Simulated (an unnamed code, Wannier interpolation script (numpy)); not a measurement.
# InTe: Hall response under strain, part 2 of 2

How sensitive is the Hall response of InTe to the lattice?

unnamed code; LDA, plane waves, spinors with spin–orbit coupling; Wannier interpolation.

So far, spin Hall conductivity: step 4 (sums over the zone) 67; step 7 (Berry-phase sums) 70.

**8. SCF on spinors, the unnamed code**

Level of this step: LDA plane-wave DFT on spinors with spin-orbit coupling, PAW potentials (unnamed code).

The cell is changed (volume strain +0.060, counted from the unstrained cell), and the chain is run anew.

The cell differs from the one that the last finished run ended in (a 4.316 → 4.441 Å, b 4.316 → 4.441 Å, α 59.0 → 60.0°, β 59.0 → 60.0°, γ 62.0 → 60.0°; other edges change by under 0.2 %).

Input file input.yaml:

```yaml
crystal:
  lattice:
    - [0.0, 3.14040749, 3.14040749]
    - [3.14040749, 0.0, 3.14040749]
    - [3.14040749, 3.14040749, 0.0]
  atoms:
    - { symbol: In, position: [0.0, 0.0, 0.0] }
    - { symbol: Te, position: [0.5, 0.5, 0.5] }
kpoints:
  mp_grid: { grid: [6, 6, 6] }
  band_path:
    path:
      - [0.0, 0.0, 0.0]
      - [0.5, 0.0, 0.5]
      - [0.625, 0.25, 0.625]
      - [0.375, 0.375, 0.75]
      - [0.0, 0.0, 0.0]
      - [0.5, 0.5, 0.5]
    npoints: 15
scf:
  occupations: { method: fermi_dirac, width: 0.05 }
  n_extra_bands: 9
  max_iter: 120
hamiltonian:
  xc: lda
magnetization:
  noncollinear: true
  spin_orbit: true
output:
  write_bands: true
  eigenvalues: true
checkpoint:
  write: ck
```

Launch:

```
$ dft run input.yaml --threads 4 --pin off --max-ram 9216MiB --backend cpu --events-out ev --progress --plain --runs-dir out
```

Numbers of over 12 decimals in the logs are rounded to 6 here.

The program printed:

```text
[...]
Crystal: 2 atoms, lattice volume = 61.942 Å³
Basis set: ecut = 420 eV, 1243 PW (Γ)
Bands: 38, of which v1, the nominal top of the filled ones, is band 29 counted from 1 (28 counted from 0)
Symmetry: 48 space group operations + 48 with time reversal
[...]
k-points: 16 of 216
Projection manifold: j_resolved (fully-relativistic pseudo-atomic orbitals)
[...]
k-point 0: bands = [... 25 lower, 6.5625, 7.4728, 7.4728, 7.4728, 7.4728, 13.2684, 13.2684, 14.0109, ... 5 higher]
  k-point 1: bands = [... 25 lower, 6.8527, 7.5024, 7.5024, 8.5338, 8.5338, 12.1694, 12.1694, 12.6537, ... 5 higher]
  k-point 2: bands = [... 25 lower, 6.9938, 7.6077, 7.6077, 9.4514, 9.4514, 10.9153, 10.9153, 11.2592, ... 5 higher]
  k-point 15: bands = [... 25 lower, 4.1614, 5.0675, 5.0675, 7.9092, 7.9092, 12.3023, 12.3023, 12.8502, ... 5 higher]
[key lines of the parts left out:]
SCF converged after 7 iterations
Magnetization: |M| = 0.0000 μB,  M = (+0.0000, +0.0000, +0.0000) μB
Free energy (F): -12289.289581 eV
Fermi energy:    8.469303 eV
```

The job ended after 5.8 s (4 threads of AMD EPYC 9R14 (Zen 4), shared host; peak memory 0.63 GiB).

Numbers from this step:

```
Fermi energy : 8.469 eV
```

The run, held to time reversal, converged; its Fermi energy lies at 8.47 eV on this program's zero.

**9. The Wannier set**

The Wannier step is made anew for this run.

Trial orbitals: In 5s, In 5p, Te 5s and Te 5p (16 spinor functions). The windows are counted from the Fermi energy of the run before: outer to 12.0 eV above it, frozen to 2.0 eV.

input.yaml, the sections that differ from step 8:

```yaml
kpoints:
  mp_grid: { grid: [6, 6, 6] }
checkpoint:
  read: ck
output:
  wannier:
    kmesh: [4, 4, 4]
    projections:
      - { species: In, l: s, shell: 5 }
      - { species: In, l: p, shell: 5 }
      - { species: Te, l: s, shell: 5 }
      - { species: Te, l: p, shell: 5 }
    seedname: w
    disentanglement:
      window: [-3.73, 20.51]
      frozen_window: [-3.73, 10.48]
      conv_tol: 1.0e-07
      mix: 1.0
    minimise: true
    conv_tol: 1.0e-05
    max_iter: 1500
    write_tb: true
# crystal, scf, hamiltonian, magnetization: as in step 8
```

The program printed:

```text
[...]
Crystal: 2 atoms, lattice volume = 61.942 Å³
Basis set: ecut = 420 eV, 1243 PW (Γ)
Bands: 38, of which v1, the nominal top of the filled ones, is band 29 counted from 1 (28 counted from 0)
Symmetry: 48 space group operations + 48 with time reversal
[...]
k-points: 16 of 216
Projection manifold: j_resolved (fully-relativistic pseudo-atomic orbitals)
[...]
k-point 15: bands = [... 25 lower, 4.1614, 5.0675, 5.0675, 7.9092, 7.9092, 12.3024, 12.3024, 12.8502, ... 5 higher]
[...]
WARN: <dir> 334 periodic images of 298 elements of H(R) lie 4.88e-4 to 1.95e-3 Å beyond their element's nearest image, near the 9.77e-4 Å window within which an element is shared among its images; whether they share it moves the interpolated H(k) by 4.7e-2 eV (Frobenius norm, root mean square over the Brillouin zone); at the model's own mesh points H(k) does not change
[key lines of the parts left out:]
SCF converged after 3 iterations
Magnetization: |M| = 0.0000 μB,  M = (+0.0000, +0.0000, +0.0000) μB
Free energy (F): -12289.289581 eV
Fermi energy:    8.469329 eV
```

Run time: 9.7 s. Hardware: 4 threads; peak memory 0.67 GiB.

This step gave:

| Item | Value |
| --- | --- |
| gauge-invariant spread | 25.43 Å² |
| total spread | 31.70 Å² |
| line searches of the spread | 73 |
| subspace iterations | 16 |

The run warns that some states missed the solver's threshold; the test on the path below shows whether that reached the model.

**10. Sums over the zone**

The script again builds its own model from the overlaps and sums it.

Input file berry.in:

```
seed = w
model = projections
fermi_energy = 8.46930
temperature = 300
threads = 4
electrons = 9
meshes = 28 28 28  56 56 56  88 88 88
reduce_mesh = true
outer_window = -3.73 18.11
frozen_window = -3.73 10.73
subspace_iterations = 15
spread_steps = 150
start = atomic
broadening = 0.1
bands_file = bands.tsv
path = 0 0 0  0.5 0 0.5  0.625 0.25 0.625  0.375 0.375 0.75  0 0 0  0.5 0.5 0.5
check_window = 1.5
```

Launch:

```
$ python berry.py berry.in
```

The program printed:

```text
Wannier interpolation of Berry-phase quantities

 bands 50, functions 16, k-points 64 (4 4 4), neighbours 8
 states in the outer window: 18 to 28; frozen: 10 to 14
 subspace: Omega_I = 27.6156 A^2 after 10 iterations; least singular value of the projections 4.70e-01; spread descent 14 steps; share on the trial orbitals 0.9987
 total spread 39.4728 A^2
   n      centre (A)                     spread (A^2)
   1    0.0000    0.0000    0.0000     1.8363
   2    0.0000    0.0000    0.0000     1.8363
   3    0.0000    0.0000    0.0000     3.2383
   4    0.0000    0.0000    0.0000     3.2383
   5    0.0000    0.0000    0.0000     3.2383
   6    0.0000    0.0000    0.0000     3.2383
[...]
sums are averaged over 96 operations of the point group (48 with time reversal)
 Fermi level of the model for 9 electrons at 300 K: 8.6141 eV (+145 meV from the typed one)

 bands on the path within 1.5 eV of the Fermi level: miss against the run's own, r.m.s. 15.4 meV, largest 56 meV (346 levels)
 model ready after 2 s

 anomalous Hall conductivity at the Fermi level (S/cm)
   mesh            T = 0: yz          zx          xy    |  T: yz          zx          xy       seconds   points summed
   28   28   28          0.0         0.0         0.0  |         0.0         0.0         0.0       2.8     21952
   56   56   56          0.0         0.0         0.0  |         0.0         0.0         0.0       1.0      6656
   88   88   88          0.0         0.0         0.0  |         0.0         0.0         0.0       2.7     20992
 mesh 28 28 28: spin Hall z:xy x:yz y:zx      71.6      71.6      71.6; orbital    -602.3    -602.3    -602.3; Nernst   0.000   0.000   0.000
 mesh 56 56 56: spin Hall z:xy x:yz y:zx      71.6      71.6      71.6; orbital    -601.9    -601.9    -601.9; Nernst   0.000   0.000   0.000
 mesh 88 88 88: spin Hall z:xy x:yz y:zx      71.6      71.6      71.6; orbital    -601.3    -601.3    -601.3; Nernst   0.000   0.000   0.000
 largest part removed by the averaging on the shifted mesh 28 28 28 (noise of model and mesh): ahc 0, shc 0, ohc 1

 at the Fermi level, T = 300 K: states below 9.001, density of states 0.989 /eV a cell
[...]
plasma energies xx yy zz (eV):    6.361    6.361    6.361
[...]
spin Hall conductivity ((hbar/e) S/cm); rows current, columns field
   x         0.0        0.0        0.0
             0.0        0.0       71.6
             0.0      -71.6        0.0
   y         0.0        0.0      -71.6
             0.0        0.0        0.0
            71.6        0.0        0.0
   z         0.0       71.6        0.0
           -71.6        0.0        0.0
             0.0        0.0        0.0
 orbital (atom-centred) Hall conductivity ((hbar/e) S/cm); rows current, columns field
   x         0.0        0.0        0.0
             0.0        0.0     -601.3
             0.0      601.3        0.0
   y         0.0        0.0      601.3
             0.0        0.0        0.0
          -601.3        0.0        0.0
   z         0.0     -601.3        0.0
           601.3        0.0        0.0
             0.0        0.0        0.0
[...]
done after 8 s
```

The job ended after 8.6 s (4 threads; peak memory 0.15 GiB; 28 s of CPU time).

Counting electrons on the dense mesh moves the Fermi energy by +145 meV from the typed one; the mesh and smearing of the self-consistent run and the miss of the model all enter. All sums of the script use the moved value.

The model follows the run's bands within 1.5 eV of the Fermi energy to 15 meV r.m.s. and 56 meV at worst, inside the 50 and 400 meV that were set as limits.

On the meshes from coarse to fine the spin Hall component z:xy at 300 K reads 72, 72 and 72 (hbar/e) S/cm. The last step changes it by under 1 %, so at the Fermi energy the sum has settled for this model.

**11. The runs together**

```csv
run,spin Hall conductivity ((hbar/e) S/cm),"miss along the path near the Fermi energy, r.m.s. (eV)",core-minutes
unstrained,67,0.0159,1.5
axial strain -0.040,70,0.0275,2.2
volume strain +0.060,72,0.0154,1.6
```

The runs together, line z:xy. The spin Hall conductivity, z:xy by shift of the Fermi energy, zero at the neutral filling; values in (hbar/e) S/cm:

```csv
shift of the Fermi energy (eV),unstrained,axial strain -0.040,volume strain +0.060
-1.50,338,335,447
-1.25,94.9,203,276
-1.00,71.6,125,78.7
-0.75,72.6,95.8,81
-0.50,70.4,81,78.8
-0.25,67.5,72.3,74.6
0.00,66.6,70.4,71.6
0.25,76.1,79.9,78.2
0.50,98.2,91.4,91.5
0.75,136,120,115
1.00,218,215,156
1.25,528,458,304
1.50,440,371,209
```

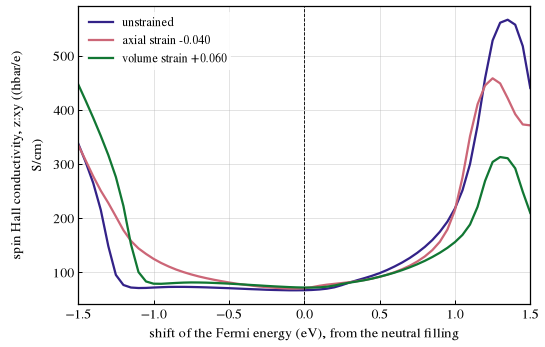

Spin Hall conductivity, z:xy against shift of the Fermi energy.

The three components z:xy, x:yz and y:zx, in (ħ/e) S/cm:

```csv
run,z:xy,x:yz,y:zx
unstrained,67,67,67
axial strain -0.040,70,66,63
volume strain +0.060,72,72,72
```

**12. Outcome**

| Quantity | Value |
| --- | --- |
| spin Hall conductivity z:xy, unstrained | 67 (hbar/e) S/cm |
| spin Hall conductivity z:xy, axial strain -0.040 | 70 (hbar/e) S/cm |
| spin Hall conductivity z:xy, volume strain +0.060 | 72 (hbar/e) S/cm |

**Reading.** The component that moves most, y:zx, spans 63 to 72 (ħ/e) S/cm over the 3 runs whose values stand, and z:xy spans 67 to 72. Atoms moved with the cell and were not relaxed. Some of the Wannier steps also ran the program's own minimisation, which adds to their cost and isn't used in the sums. Axial strain changes the main axis by the stated share at fixed volume. Only the intrinsic part is computed; wherever there are carriers, scattering adds side-jump and skew parts of either sign.

[Logs and program files are shortened in this print: banners, set-up blocks, solver, clock and traceback lines can be left out without a mark of their own.]

[Logs are printed without paths, hosts, clocks, repeated set-up lines and the standing remarks that a program may print on its own settings, such as how far it seeks lower states.]

[Hosts, paths, dates, database ids (printed as entryN), source tags and the programs' standing remarks are cut or masked in the printed files.]

[Where a cell is said to come from a database of computed structures, the database is the Materials Project.]

[Lattice constants of own cells that a recipe calls measured were typed without a cited source.]
